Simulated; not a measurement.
# CsO: 6 runs along one coordinate

System: CsO (Immm, 4 atoms in the cell).
Method: DFT r2SCAN, scalar-relativistic, plane waves, PAW, no spin polarisation.

The 6 runs differ only in the geometry, by a strain of the cell at fixed fractional positions. Against run 4, the strain is εyy = η. The structure derives from an entry of the Crystallography Open Database.

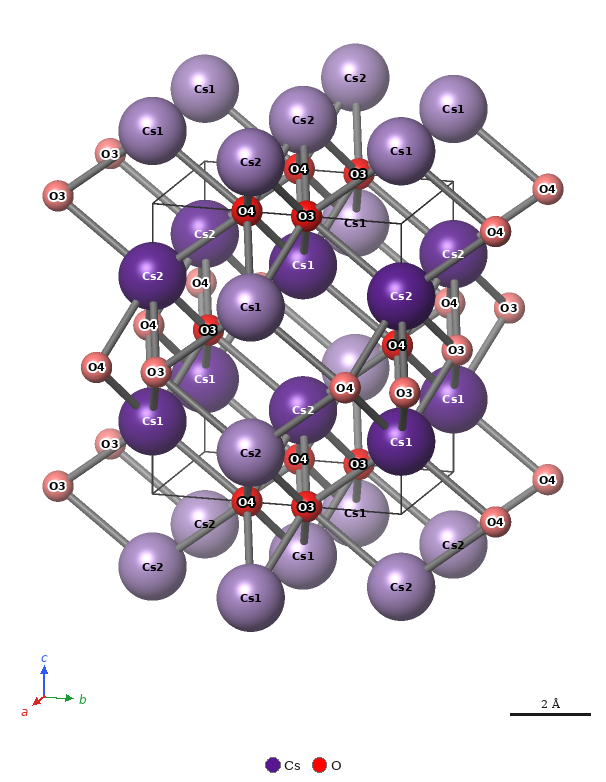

Figure 1. The structure of run 4 (ball-and-stick view of the cell 2 times as large as that of the calculation, set on its symmetry axes, seen slightly off an axis; neighbours outside the cell are drawn fainter; atoms are numbered from 1 in the order of the input). An atom can appear more than once, as a periodic image.

### Input of run 4
```yaml
crystal:
  lattice:
    - [-2.161, 3.263225, 3.7585]
    - [2.161, -3.263225, 3.7585]
    - [2.161, 3.263225, -3.7585]
  atoms:
    - { symbol: Cs, position: [0.25, 0.25, 0.0] }
    - { symbol: Cs, position: [0.75, 0.75, 0.0] }
    - { symbol: O, position: [0.62, 0.0, 0.62] }
    - { symbol: O, position: [0.38, 0.0, 0.38] }
basis:
  ecutwfc: 500
kpoints:
  mp_grid: { grid: [8, 8, 8] }
hamiltonian:
  xc: r2scan
scf:
  occupations: { method: gaussian, width: 0.05 }
output:
  forces: true
  stress: true
  eigenvalues: true
```

Command:
```bash
dft run input.yaml --threads 1 --pin off --max-ram 2560MiB --backend cpu --events-out ev --progress --plain --runs-dir out
```

Lattice vectors (Å) and fractional positions of run 4:
```
  -2.161000    3.263225    3.758500
   2.161000   -3.263225    3.758500
   2.161000    3.263225   -3.758500
Cs  0.250000  0.250000  0.000000
Cs  0.750000  0.750000 -0.000000
O   0.620000 -0.000000  0.620000
O   0.380000  0.000000  0.380000
```

Run 3 differs from it as follows:
```diff
-    - [-2.161, 3.263225, 3.7585]
-    - [2.161, -3.263225, 3.7585]
-    - [2.161, 3.263225, -3.7585]
+    - [-2.161, 3.11855, 3.7585]
+    - [2.161, -3.11855, 3.7585]
+    - [2.161, 3.11855, -3.7585]
```

### Results, with one run withheld

```csv
run,strain parameter η (%),"free energy per atom, from the lowest run given (meV)",pressure (GPa),gap on the mesh (eV)
1,−7.3892,10.95,2.57,1.94
2,−5.9113,0.08,1.63,2.08
3,−4.4335,?,?,?
4,0.0000,0.00,−1.12,2.23
5,2.9557,19.34,−2.04,2.22
6,4.4335,32.54,−2.42,2.21
```

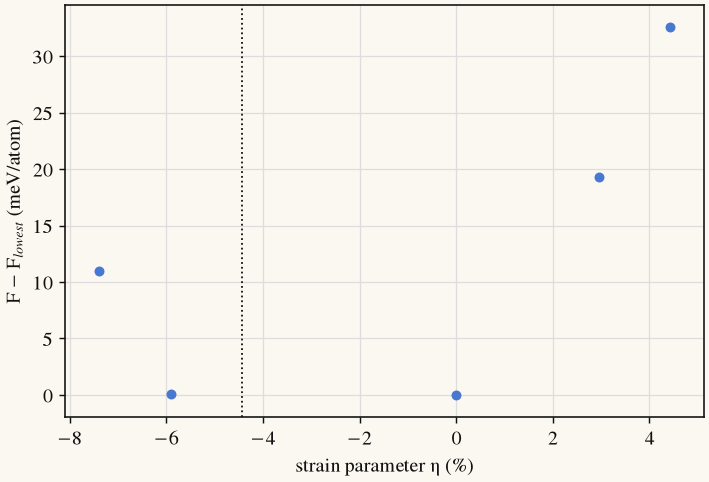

Figure 2. Free energy per atom of the runs given; the dotted line marks run 3.

Estimate the energy of run 3 from the others.

A cubic polynomial in the coordinate, fitted to the 5 runs given, misses them by at most 0.08 meV per atom. With x = η + 1.1823, it reads F = −4.7312 + 3.0849 x + 0.76047 x² − 0.023027 x³ (meV per atom). At run 3 it gives −5.93 meV per atom, and the run itself gives −5.90. The fit has its minimum at η = −3.0518 %. The gap on the mesh lies between 1.94 eV (run 1) and 2.23 eV (run 4); run 3 has 2.18 eV. These are gaps of this functional on this mesh, which can miss the band edges; they aren't the measured gap.

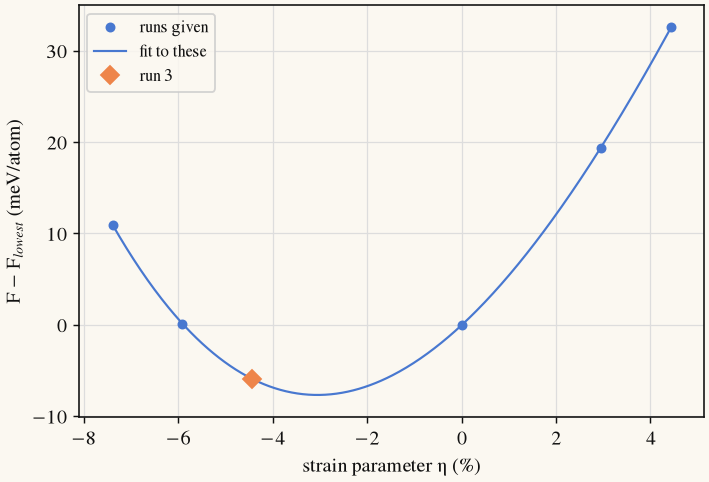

Figure 3. The fit and the withheld run.

### Output, shortened to warnings, some set-up lines, iterations and results (run 3)
```
Basis set: ecut = 500 eV, 2561 PW (Γ), exchange–correlation on 160×160×160 points (64 copies of the dense FFT grid, shifted against one another)
Symmetry: 8 space group operations
k-points: 95 of 512
Initial density: superposition of atomic densities (neutral atoms: chi_scale 0, normalization atom), corrected by the library's trained network
[...]
SCF iter   1: F=—  HF=-12508.282307 eV  |F-HF|=—  |Δ(HF+E_count)|=         —  Δρ=5.44e-3  dr2=2.72e-2  dr2_τ=1.13e-1  ethr=1.77e-3  ⟨swp⟩=6.4  Hψ=10600  notcnv=0
SCF iter   2: F=—  HF=-12508.367993 eV  |F-HF|=—  |Δ(HF+E_count)|=   8.57e-2  Δρ=3.48e-3  dr2=5.80e-3  dr2_τ=1.18e-3  ethr=9.06e-5  ⟨swp⟩=2.5  Hψ=4412  notcnv=0
SCF iter   3: F=—  HF=-12508.367626 eV  |F-HF|=—  |Δ(HF+E_count)|=   3.68e-4  Δρ=1.51e-3  dr2=1.73e-3  dr2_τ=2.30e-4  ethr=1.93e-5  ⟨swp⟩=2.0  Hψ=3357  notcnv=0
SCF iter   4: F=—  HF=-12508.367555 eV  |F-HF|=—  |Δ(HF+E_count)|=   7.07e-5  Δρ=3.97e-4  dr2=5.05e-5  dr2_τ=1.09e-5  ethr=5.76e-6  ⟨swp⟩=2.0  Hψ=2298  notcnv=0
SCF iter   5: F=—  HF=-12508.367590 eV  |F-HF|=—  |Δ(HF+E_count)|=   3.47e-5  Δρ=7.17e-5  dr2=2.93e-6  dr2_τ=3.38e-7  ethr=1.68e-7  ⟨swp⟩=2.4  Hψ=3176  notcnv=0
SCF iter   6: F=—  HF=-12508.367591 eV  |F-HF|=—  |Δ(HF+E_count)|=   1.41e-6  Δρ=1.84e-5  dr2=2.52e-7  dr2_τ=2.17e-8  ethr=9.77e-9  ⟨swp⟩=2.9  Hψ=3153  notcnv=0
SCF iter   7: F=-12508.367591 eV  HF=-12508.367591 eV  |F-HF|=1.16e-9  |Δ(HF+E_count)|=   9.15e-8  Δρ=1.87e-6  dr2=2.80e-9  dr2_τ=4.29e-10  ethr=3.33e-10  ⟨swp⟩=5.5  Hψ=8681  …
SCF 1 converged in 7 iterations: F = -12508.367591 eV  dr2 = 2.80e-9
SCF converged after 7 iterations
Free energy (F): -12508.367591 eV
Harris-Foulkes:  -12508.367591 eV  (|F-HF|=1.16e-9)
Internal energy: -12508.367591 eV  (E = F + TS)
E sigma→0 (E₀):  -12508.367591 eV
Fermi energy:    8.001730 eV
--- Per-component energies (eV) ---
  E_band       = -92.952616
  E_kinetic    = 637.233968
  E_local      = -1382.443583  (includes V_loc(G=0)·N_el)
  E_nonlocal   = 153.983093
  E_hartree    = 536.065503
  E_xc         = -473.930417
  E_vxc        = -490.124605  (∫ρ·V_xc dr)
  E_paw        = -10504.773258  (= ΣΔE_a)
  E_vpaw       = -110.969045  (= ΣTr[D̂ρ^β])
  E_aug_tail   = 0.001965  (compensation charges beyond the density's cutoff)
  E_vtau       = 27.233045  (kinetic-family band-sum trace: ∫τ·v_τ [+ j·A + Jᵃ·Aᵃ] dr)
  E_ewald      = -1474.540739
  E_core_change = 0.035877  (= ΣΔE_core)
  E_smearing   = -0.000000  (= −TS)
  E_closure    = 0.000000  (closes the sum)
  Σ components = -12508.367591   (vs F -12508.367591, Δ=0.00e0)
--- Forces (eV/Å), atoms counted from 1 ---
  atom   1  Cs     0.00000000     0.00000000     0.14908076
  atom   2  Cs    -0.00000000     0.00000000    -0.14908076
  atom   3  O     -0.00000000    -0.11997623     0.00000000
  atom   4  O      0.00000000     0.11997623    -0.00000000
  max |Σ_I F_I| component: 2.78e-17 eV/Å
--- Stress (GPa, compression-positive) ---
        0.421287      -0.000000      -0.000000
       -0.000000       1.529198       0.000000
       -0.000000       0.000000       0.476167
  P = ⅓ Tr σ = 0.8089 GPa (8.089 kbar)
```

Cost: 6 timed runs behind this (r2SCAN single point; inputs of 4 atoms) took 27 to 34 s of wall time each (median 28 s), on one thread of Arm Neoverse V1. The hosts were shared, and the program was a development build.
